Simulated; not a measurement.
# Rh on the Al site in MgAl₂C₂: how the atoms around it move

Rh on the Al site in MgAl₂C₂, a crystal with space group P3̄m1: charge state +1, in a supercell of 90 atoms whose total spin moment was set to 3 μB. The atoms were relaxed with PBEsol.

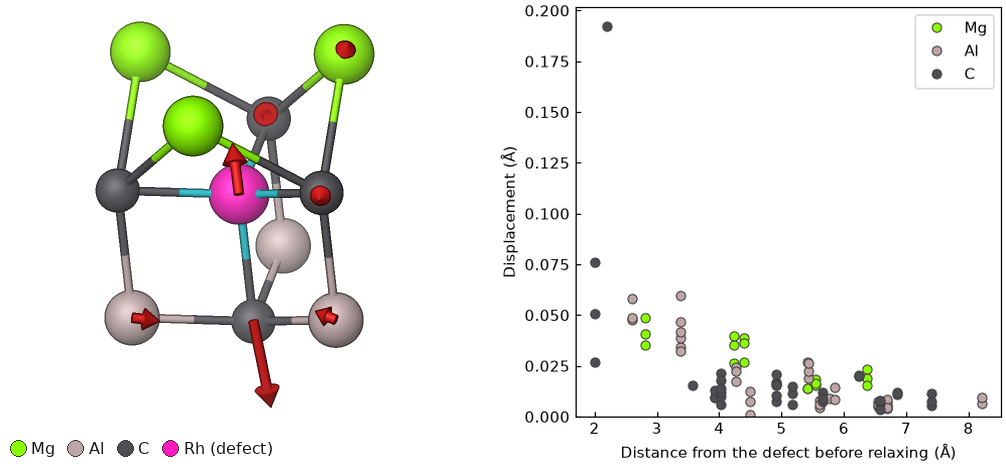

Left: the surroundings of the defect before relaxing, with arrows 8 times as long as the displacements. Right: how far each other atom moves.

The nearest neighbours of the Rh atom are four C. Their distance from it grows from 2.05 to 2.14 Å on average. Rh itself leaves the site's centre by 0.11 Å. The largest displacement of another atom is 0.19 Å; beyond 5.1 Å, half the shortest distance between a defect and its periodic image, no atom moves by more than 0.03 Å.

Cost of the run (relaxation of atoms, PBEsol, spin-polarised, Mg18Al35RhC36, 90 atoms, charge +1, k-mesh 1×1×1, cutoff 420 eV): 4.4 min of wall time on 4 threads of Arm Neoverse V2, shared host.
